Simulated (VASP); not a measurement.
# Gap, carriers and strain in TePb, part 4 of 7

The runs below take TePb at its given cell and follow the band edges through several levels. The start is a cell from a database of measured crystal structures.

VASP 6.6.1, plane waves and PAW; the level of theory is named at each step.

So far. Step 3 (Bands on a dense mesh): The path shows a direct gap of 0.67 eV (valence top at L, conduction bottom at L). Step 4 (Effective masses): The run ends at a pressure of -0.41 GPa.

## 6. Dielectric tensor, Born charges and zone-centre modes (continued)

Level of this step: PBEsol; plane waves and PAW (Te, Pb_d) (VASP).

Electronic dielectric tensor with local fields:

```
30.15  0.00  0.00
 0.00 30.15  0.00
 0.00  0.00 30.15
```

Ionic part of the static dielectric tensor:

```
189.0   0.0   0.0
  0.0 189.0   0.0
  0.0   0.0 189.0
```

Born effective charge (e), principal values of the symmetric part by kind of site:

```tsv
atom	atoms with these values	low	middle	high	mean
Te1	1	-5.80	-5.80	-5.80	-5.80
Pb2	1	5.80	5.80	5.80	5.80
```

In full for Pb2:

```
5.80 0.00 0.00
0.00 5.80 0.00
0.00 0.00 5.80
```

Infrared lines, with heights relative to the strongest:

```tsv
position (cm⁻¹)	lines merged	squared mode dipole, relative
40	3	100
```

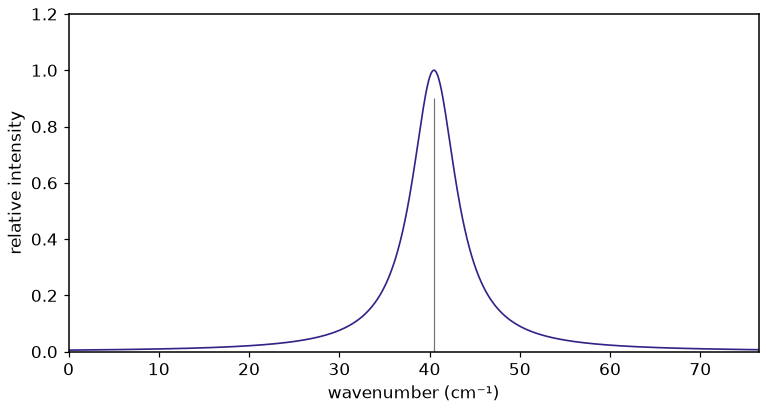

The infrared spectrum, broadened with Lorentzians of width 6 cm⁻¹; bars mark the lines.

Transverse limit, no LO-TO splitting. The modes at Γ (shares of kinetic energy by element, %):

```tsv
mode	frequency (cm⁻¹)	symmetry	IR	Te %	Pb %
1	-0.1	acoustic	3.4e-6	38	62
2	-0.1	acoustic	3.4e-6	38	62
3	-0.1	acoustic	3.4e-6	38	62
4	40.5	T1u	0.43	62	38
5	40.5	T1u	0.43	62	38
6	40.5	T1u	0.43	62	38
```

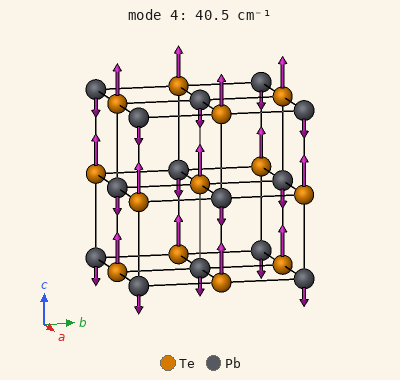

Displacement patterns of mode 4 at Γ; arrows are exaggerated. Some periodic images of atoms are drawn too.

## 7. Bands on the mesh of the strain series

The unstrained gap is taken on the mesh of the strained cells, so that mesh errors cancel.

INCAR reads:

```
SYSTEM = TePb
PREC = Accurate
ENCUT = 400
EDIFF = 1E-06
NELM = 100
ISMEAR = 0
SIGMA = 0.02
LREAL = .FALSE.
ALGO = Normal
GGA = PS
NBANDS = 22
LORBIT = 11
LWAVE = .FALSE.
LCHARG = .FALSE.
KPAR = 4
ISIF = 2
```

POSCAR reads:

```
TePb
1.0
    0.0000000000      3.2310000000      3.2310000000
    3.2310000000      0.0000000000      3.2310000000
    3.2310000000      3.2310000000      0.0000000000
Te Pb
1 1
Direct
    0.5000000000      0.5000000000      0.5000000000
    0.0000000000      0.0000000000      0.0000000000
```

KPOINTS reads:

```
Automatic mesh
0
Gamma
8 8 8
0 0 0
```

KPOINTS_OPT reads:

```
Line mode
16
Line-mode
Reciprocal
  0.00000000   0.00000000   0.00000000 GAMMA
  0.50000000   0.00000000   0.50000000 X

  0.50000000   0.00000000   0.50000000 X
  0.50000000   0.25000000   0.75000000 W

  0.50000000   0.25000000   0.75000000 W
  0.37500000   0.37500000   0.75000000 K

  0.37500000   0.37500000   0.75000000 K
  0.00000000   0.00000000   0.00000000 GAMMA

  0.00000000   0.00000000   0.00000000 GAMMA
  0.50000000   0.50000000   0.50000000 L

  0.50000000   0.50000000   0.50000000 L
  0.62500000   0.25000000   0.62500000 U

  0.62500000   0.25000000   0.62500000 U
  0.50000000   0.25000000   0.75000000 W

  0.50000000   0.25000000   0.75000000 W
  0.50000000   0.50000000   0.50000000 L

  0.50000000   0.50000000   0.50000000 L
  0.37500000   0.37500000   0.75000000 K

  0.62500000   0.25000000   0.62500000 U
  0.50000000   0.00000000   0.50000000 X
```

Potentials, in the order of the species: Te and Pb_d (PBE family, release 64).

Launch:

```sh
$ mpirun -np 4 vasp_std
```

The program printed:

```text
[... set-up lines as in an earlier step ...]
 entering main loop
       N       E                     dE             d eps       ncg     rms          rms(c)
DAV:   1     0.150305319356E+03    0.15031E+03   -0.75911E+03  1284   0.722E+02
DAV:   2     0.267594441845E+01   -0.14763E+03   -0.13993E+03  1382   0.230E+02
DAV:   3    -0.805938990770E+01   -0.10735E+02   -0.10672E+02  1570   0.683E+01
DAV:   4    -0.836405739866E+01   -0.30467E+00   -0.30449E+00  1544   0.125E+01
DAV:   5    -0.837902601104E+01   -0.14969E-01   -0.14968E-01  1836   0.267E+00    0.333E+00
DAV:   6    -0.826389395696E+01    0.11513E+00   -0.19845E-01  1890   0.289E+00    0.201E+00
DAV:   7    -0.825804088787E+01    0.58531E-02   -0.64732E-02  1684   0.108E+00    0.894E-01
DAV:   8    -0.825852102557E+01   -0.48014E-03   -0.79125E-03  1684   0.756E-01    0.168E-01
DAV:   9    -0.825833421168E+01    0.18681E-03   -0.12184E-03  1982   0.315E-01    0.701E-02
DAV:  10    -0.825833985601E+01   -0.56443E-05   -0.95936E-05  1550   0.645E-02    0.196E-02
DAV:  11    -0.825833970568E+01    0.15033E-06   -0.34441E-05  1828   0.421E-02    0.153E-02
DAV:  12    -0.825833930144E+01    0.40424E-06   -0.32623E-06  1486   0.808E-03
   1 F= -.82583393E+01 E0= -.82583393E+01  d E =-.989191E-28
 Start KPOINTS_OPT (optional k-point list driver)
k-point batch [1-29\160]
       N       E                     dE             ncg
DAV:   1     0.153744327802E+04   -0.10436E+05     1300
DAV:   2    -0.282820787619E+04   -0.43657E+04     1378
DAV:   3    -0.313299848889E+04   -0.30479E+03     1676
DAV:   4    -0.314098150713E+04   -0.79830E+01     1554
DAV:   5    -0.314136331676E+04   -0.38181E+00     1816
DAV:   6    -0.314137426606E+04   -0.10949E-01     1646
DAV:   7    -0.314137440753E+04   -0.14147E-03     1912
DAV:   8    -0.314137440864E+04   -0.11161E-05     1254
DAV:   9    -0.314137440883E+04   -0.19300E-06     1116
[...]
k-point batch [146-160\160]
       N       E                     dE             ncg
DAV:   1     0.815463757901E+04   -0.79282E+04      674
DAV:   2     0.598500212942E+04   -0.21696E+04      708
DAV:   3     0.582489745392E+04   -0.16010E+03      908
DAV:   4     0.582067417809E+04   -0.42233E+01      774
DAV:   5     0.582048060280E+04   -0.19358E+00      948
DAV:   6     0.582047049708E+04   -0.10106E-01      844
DAV:   7     0.582047041058E+04   -0.86502E-04      944
DAV:   8     0.582047040958E+04   -0.99713E-06      726
```

The job ended after 15 s (4 MPI ranks of Intel Xeon 6975P-C (Granite Rapids), shared host; peak memory 0.75 GiB; 58 s of CPU time).

From OUTCAR (step 7):

```text
   k-points           NKPTS =     29   k-points in BZ     NKDIM =     29   number of bands    NBANDS=     22

   NELECT =      20.0000    total number of electrons

 E-fermi :   5.6072

 k-point     1 :       0.0000    0.0000    0.0000
  band No.  band energies     occupation
    ...
      6      -6.5737      2.00000
      7      -0.1547      2.00000
      8       4.1266      2.00000
      9       4.1266      2.00000
     10       4.1266      2.00000
     11       9.5176      0.00000
     12       9.5176      0.00000
     13       9.5176      0.00000
     14      11.2178      0.00000
     15      11.2178      0.00000
    ...

  Total       -0.1760394     -0.1760394     -0.1760394     -0.0000000      0.0000000     -0.0000000
  in kB       -4.1809955     -4.1809955     -4.1809955     -0.0000000      0.0000000     -0.0000000
  external PRESSURE =      -4.1809955 kB  Pullay stress =       0.0000000 kB

 POSITION                                       TOTAL-FORCE (eV/Angst)
 -----------------------------------------------------------------------------------
      3.23100      3.23100      3.23100        -0.000000      0.000000      0.000000
      0.00000      0.00000      0.00000         0.000000      0.000000      0.000000
 -----------------------------------------------------------------------------------
    total drift:                               -0.000000      0.000000      0.000000

  FREE ENERGIE OF THE ION-ELECTRON SYSTEM (eV)
  ---------------------------------------------------
  free  energy   TOTEN  =        -8.2583393014 eV

  energy  without entropy=       -8.2583393014  energy(sigma->0) =       -8.25833930

[... 7 parts as in an earlier step ...]

[... 9 further parts left out ...]
```

This step gave:

| Item | Value |
| --- | --- |
| bands | 22 |
| irreducible k-points | 29 |
| free energy (TOTEN) | -8.258 eV |
| Fermi energy | 5.607 eV |
| pressure | -0.4181 GPa |
| least gap on mesh and path | 0.6686 eV |
| least direct gap on mesh and path | 0.6687 eV |
| valence top at k | 0.5, 0.5, 0.5 |

Electronic bands along the path, in eV, zero at the valence-band top; v1 is the highest filled band, c1 the lowest empty one:

```tsv
point	v4	v3	v2	v1	c1	c2	c3	c4
Γ	-5.61	-1.33	-1.33	-1.33	4.06	4.06	4.06	5.76
X	-7.31	-4.52	-2.80	-2.80	3.21	5.46	5.46	6.68
W	-8.00	-3.80	-3.80	-0.34	1.64	5.18	5.18	6.82
K	-7.98	-4.14	-2.30	-2.09	3.55	3.78	5.07	5.92
Γ	-5.61	-1.33	-1.33	-1.33	4.06	4.06	4.06	5.76
L	-8.60	-0.87	-0.87	0.00	0.67	1.25	1.25	8.29
U	-7.98	-4.14	-2.30	-2.09	3.55	3.78	5.07	5.92
W	-8.00	-3.80	-3.80	-0.34	1.64	5.18	5.18	6.82
L	-8.60	-0.87	-0.87	0.00	0.67	1.25	1.25	8.29
K	-7.98	-4.14	-2.30	-2.09	3.55	3.78	5.07	5.92
jump to U	-7.98	-4.14	-2.30	-2.09	3.55	3.78	5.07	5.92
X	-7.31	-4.52	-2.80	-2.80	3.21	5.46	5.46	6.68
```

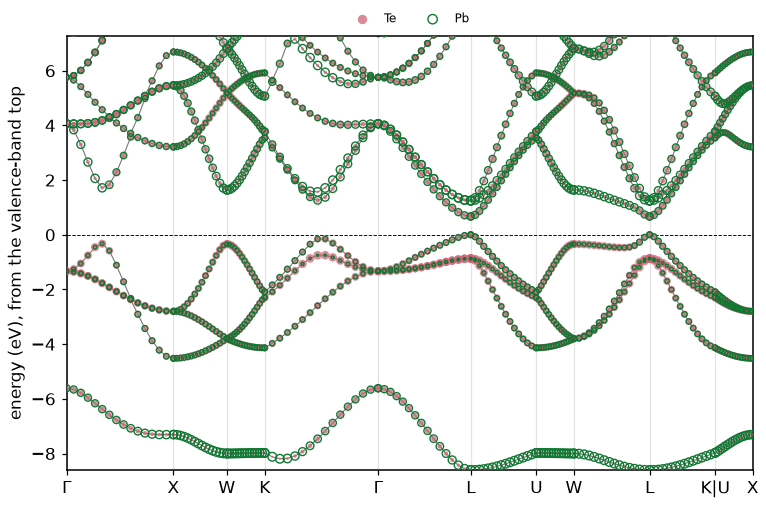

Electronic bands along the path; dots are coloured as in the legend, and their area grows with the weight.

On this path the gap is direct, 0.67 eV, with the valence top at L and the conduction bottom at L.

## 8. Strained cell, atoms relaxed, strain hydrostatic -0.5 %

Strain can move atoms inside the cell where symmetry leaves them free, so a relaxation comes before the gap is read.

Edit INCAR of step 7 so:

```diff
@@ -10,3 +10,3 @@
 GGA = PS
-NBANDS = 22
+NBANDS = 16
 LORBIT = 11
@@ -15,2 +15,5 @@
 KPAR = 4
+IBRION = 2
+NSW = 30
 ISIF = 2
+EDIFFG = -0.003
```

POSCAR reads:

```
TePb
1.0
    0.0000000000      3.2148450000      3.2148450000
    3.2148450000      0.0000000000      3.2148450000
    3.2148450000      3.2148450000      0.0000000000
Te Pb
1 1
Direct
    0.5000000000      0.5000000000      0.5000000000
    0.0000000000      0.0000000000      0.0000000000
```

KPOINTS is that of step 7.

Launch:

```sh
$ mpirun -np 4 vasp_std
```

The program printed:

```text
[... set-up lines as in an earlier step ...]
 entering main loop
       N       E                     dE             d eps       ncg     rms          rms(c)
DAV:   1     0.135953485445E+03    0.13595E+03   -0.80776E+03   952   0.984E+02
DAV:   2     0.198468671823E+00   -0.13576E+03   -0.13308E+03  1016   0.278E+02
DAV:   3    -0.817060691348E+01   -0.83691E+01   -0.82672E+01  1208   0.747E+01
DAV:   4    -0.836682591357E+01   -0.19622E+00   -0.19618E+00  1160   0.142E+01
DAV:   5    -0.837362024852E+01   -0.67943E-02   -0.67943E-02  1344   0.207E+00    0.347E+00
DAV:   6    -0.826419357385E+01    0.10943E+00   -0.24545E-01  1336   0.391E+00    0.216E+00
DAV:   7    -0.825835273145E+01    0.58408E-02   -0.71684E-02  1248   0.148E+00    0.877E-01
DAV:   8    -0.825858494547E+01   -0.23221E-03   -0.78911E-03  1176   0.921E-01    0.117E-01
DAV:   9    -0.825854935981E+01    0.35586E-04   -0.82207E-04  1440   0.290E-01    0.343E-02
DAV:  10    -0.825855316005E+01   -0.38002E-05   -0.70752E-05  1176   0.703E-02    0.215E-02
DAV:  11    -0.825855558476E+01   -0.24247E-05   -0.13153E-05  1256   0.247E-02    0.982E-03
DAV:  12    -0.825855560389E+01   -0.19136E-07   -0.69819E-07   784   0.838E-03
   1 F= -.82585556E+01 E0= -.82585556E+01  d E =-.825856E+01
 curvature:   0.00 expect dE= 0.000E+00 dE for cont linesearch  0.000E+00
 trial: gam= 0.00000 g(F)=  0.375E-62 g(S)=  0.000E+00 ort = 0.000E+00 (trialstep = 0.100E+01)
 search vector abs. value=  0.100E-09
 reached required accuracy - stopping structural energy minimisation
```

It took 3.8 s on 4 MPI ranks; peak memory 0.66 GiB; 13 s of CPU time.

From OUTCAR (step 8):

```text
   ENCUT  =  400.0 eV  29.40 Ry    5.42 a.u.   7.41  7.41  7.41*2*pi/ulx,y,z

   NELECT =      20.0000    total number of electrons

 E-fermi :   5.8226

 k-point     1 :       0.0000    0.0000    0.0000
  band No.  band energies     occupation
    ...
      6      -6.5044      2.00000
      7       0.0795      2.00000
      8       4.2645      2.00000
      9       4.2645      2.00000
     10       4.2645      2.00000
     11       9.7295      0.00000
     12       9.7295      0.00000
     13       9.7295      0.00000
     14      11.3791      0.00000
     15      11.3791      0.00000
    ...

  Total        0.1064296      0.1064296      0.1064296     -0.0000000     -0.0000000      0.0000000
  in kB        2.5660370      2.5660370      2.5660370     -0.0000000     -0.0000000      0.0000000
  external PRESSURE =       2.5660370 kB  Pullay stress =       0.0000000 kB

 POSITION                                       TOTAL-FORCE (eV/Angst)
 -----------------------------------------------------------------------------------
      3.21484      3.21484      3.21484         0.000000      0.000000      0.000000
      0.00000      0.00000      0.00000         0.000000      0.000000     -0.000000
 -----------------------------------------------------------------------------------
    total drift:                               -0.000000      0.000000      0.000000

  FREE ENERGIE OF THE ION-ELECTRON SYSTEM (eV)
  ---------------------------------------------------
  free  energy   TOTEN  =        -8.2585556039 eV

  energy  without entropy=       -8.2585556039  energy(sigma->0) =       -8.25855560

[... 5 parts as in an earlier step ...]

[... 12 further parts left out ...]
```

The forces vanish from the start, and no atom moves.

This step gave:

```yaml
bands: 16
free_energy_toten: -8.259 eV
fermi_energy: 5.823 eV
pressure: 0.2566 GPa
valence_top_at_k: 0.5, 0, 0
gap_on_the_k_mesh: 0.6359 eV
least_direct_gap_on_the_k_mesh: 0.6359 eV
```

## 9. Bands of the strained cell, strain hydrostatic -0.5 %

The gap is read at the strained, relaxed geometry.

Edit INCAR of step 8 so:

```diff
@@ -10,3 +10,3 @@
 GGA = PS
-NBANDS = 16
+NBANDS = 22
 LORBIT = 11
@@ -15,5 +15,2 @@
 KPAR = 4
-IBRION = 2
-NSW = 30
 ISIF = 2
-EDIFFG = -0.003
```

POSCAR is that of step 8.

KPOINTS is that of step 8.

KPOINTS_OPT is that of step 7.

Launch:

```sh
$ mpirun -np 4 vasp_std
```

The program printed:

```text
[... set-up lines as in an earlier step ...]
 entering main loop
       N       E                     dE             d eps       ncg     rms          rms(c)
DAV:   1     0.154259596913E+03    0.15426E+03   -0.75091E+03  1312   0.722E+02
DAV:   2     0.300382357373E+01   -0.15126E+03   -0.14300E+03  1380   0.239E+02
DAV:   3    -0.802961459681E+01   -0.11033E+02   -0.10961E+02  1610   0.700E+01
DAV:   4    -0.835694972983E+01   -0.32734E+00   -0.32719E+00  1498   0.127E+01
DAV:   5    -0.837335236323E+01   -0.16403E-01   -0.16402E-01  1884   0.281E+00    0.347E+00
DAV:   6    -0.826409025721E+01    0.10926E+00   -0.18766E-01  1886   0.285E+00    0.209E+00
DAV:   7    -0.825833030343E+01    0.57600E-02   -0.63247E-02  1756   0.108E+00    0.900E-01
DAV:   8    -0.825871352934E+01   -0.38323E-03   -0.77544E-03  1708   0.753E-01    0.168E-01
DAV:   9    -0.825855243970E+01    0.16109E-03   -0.11366E-03  1968   0.313E-01    0.724E-02
DAV:  10    -0.825855589771E+01   -0.34580E-05   -0.95477E-05  1630   0.673E-02    0.182E-02
DAV:  11    -0.825855633085E+01   -0.43315E-06   -0.30967E-05  1796   0.400E-02    0.161E-02
DAV:  12    -0.825855595707E+01    0.37379E-06   -0.25507E-06  1482   0.716E-03
   1 F= -.82585560E+01 E0= -.82585560E+01  d E =-.634763E-28
 Start KPOINTS_OPT (optional k-point list driver)
k-point batch [1-29\160]
       N       E                     dE             ncg
DAV:   1     0.161851553341E+04   -0.10310E+05     1292
DAV:   2    -0.273167290281E+04   -0.43502E+04     1416
DAV:   3    -0.304699565230E+04   -0.31532E+03     1646
DAV:   4    -0.305515503222E+04   -0.81594E+01     1490
DAV:   5    -0.305555629743E+04   -0.40127E+00     1868
DAV:   6    -0.305556789872E+04   -0.11601E-01     1660
DAV:   7    -0.305556800212E+04   -0.10341E-03     1866
DAV:   8    -0.305556800328E+04   -0.11541E-05     1296
DAV:   9    -0.305556800344E+04   -0.15810E-06     1106
[...]
k-point batch [146-160\160]
       N       E                     dE             ncg
DAV:   1     0.827675637935E+04   -0.79199E+04      676
DAV:   2     0.610955674069E+04   -0.21672E+04      684
DAV:   3     0.594998131909E+04   -0.15958E+03      948
DAV:   4     0.594598859243E+04   -0.39927E+01      796
DAV:   5     0.594581744454E+04   -0.17115E+00      922
DAV:   6     0.594580897759E+04   -0.84669E-02      900
DAV:   7     0.594580892777E+04   -0.49816E-04      902
DAV:   8     0.594580892715E+04   -0.62964E-06      700
```

The job ended after 16 s (4 MPI ranks; peak memory 0.76 GiB).

Parts of OUTCAR (step 9):

```text
   NELECT =      20.0000    total number of electrons

 E-fermi :   5.8075

 k-point     1 :       0.0000    0.0000    0.0000
  band No.  band energies     occupation
    ...
      6      -6.5046      2.00000
      7       0.0794      2.00000
      8       4.2643      2.00000
      9       4.2643      2.00000
     10       4.2643      2.00000
     11       9.7296      0.00000
     12       9.7296      0.00000
     13       9.7296      0.00000
     14      11.3790      0.00000
     15      11.3790      0.00000
    ...

  Total        0.1048780      0.1048780      0.1048780      0.0000000      0.0000000      0.0000000
  in kB        2.5286279      2.5286279      2.5286279      0.0000000      0.0000000      0.0000000
  external PRESSURE =       2.5286279 kB  Pullay stress =       0.0000000 kB

 POSITION                                       TOTAL-FORCE (eV/Angst)
 -----------------------------------------------------------------------------------
      3.21484      3.21484      3.21484         0.000000     -0.000000     -0.000000
      0.00000      0.00000      0.00000        -0.000000      0.000000      0.000000
 -----------------------------------------------------------------------------------
    total drift:                               -0.000000      0.000000      0.000000

  FREE ENERGIE OF THE ION-ELECTRON SYSTEM (eV)
  ---------------------------------------------------
  free  energy   TOTEN  =        -8.2585559571 eV

  energy  without entropy=       -8.2585559571  energy(sigma->0) =       -8.25855596

[... 9 parts as in an earlier step ...]

[... 8 further parts left out ...]
```

Numbers from this step:

```
bands                             : 22
Fermi energy                      : 5.808 eV
pressure                          : 0.2529 GPa
least gap on mesh and path        : 0.6359 eV
least direct gap on mesh and path : 0.6360 eV
valence top at k                  : 0.5, 0.5, 0.5
```

The electronic bands at the labelled points (eV, zero at the valence-band top; v1 is the highest filled band, c1 the lowest empty one):

```tsv
point	v4	v3	v2	v1	c1	c2	c3	c4
Γ	-5.58	-1.39	-1.39	-1.39	4.07	4.07	4.07	5.72
X	-7.33	-4.64	-2.89	-2.89	3.14	5.51	5.51	6.77
W	-8.06	-3.91	-3.91	-0.37	1.62	5.17	5.17	6.85
K	-8.04	-4.25	-2.38	-2.15	3.55	3.79	5.05	5.97
Γ	-5.58	-1.39	-1.39	-1.39	4.07	4.07	4.07	5.72
L	-8.69	-0.92	-0.92	0.00	0.64	1.20	1.20	8.30
U	-8.04	-4.25	-2.38	-2.15	3.55	3.79	5.05	5.97
W	-8.06	-3.91	-3.91	-0.37	1.62	5.17	5.17	6.85
L	-8.69	-0.92	-0.92	0.00	0.64	1.20	1.20	8.30
K	-8.04	-4.25	-2.38	-2.15	3.55	3.79	5.05	5.97
jump to U	-8.04	-4.25	-2.38	-2.15	3.55	3.79	5.05	5.97
X	-7.33	-4.64	-2.89	-2.89	3.14	5.51	5.51	6.77
```

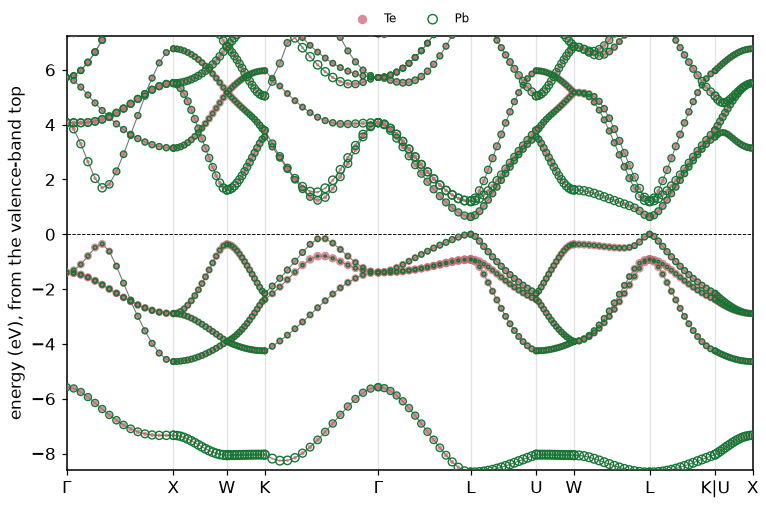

Electronic bands along the path; dots are coloured as in the legend, and their area grows with the weight.

At this level the gap is 0.64 eV.

On this path the gap is direct, 0.64 eV, with the valence top at L and the conduction bottom at L.

[end of part 4 of 7]

[Lines on the potential files, build, host, timing and source positions are cut from VASP's logs without a mark.]

[Logs are printed without paths, hosts, clocks, repeated set-up lines and the standing remarks that a program may print on its own settings, such as how far it seeks lower states.]

[Hosts, paths, dates, database ids (printed as entryN), source tags and the programs' standing remarks are cut or masked in the printed files.]

[In band tables of VASP the shares of atoms and orbitals are scaled to a sum of 1 inside the atoms' spheres.]
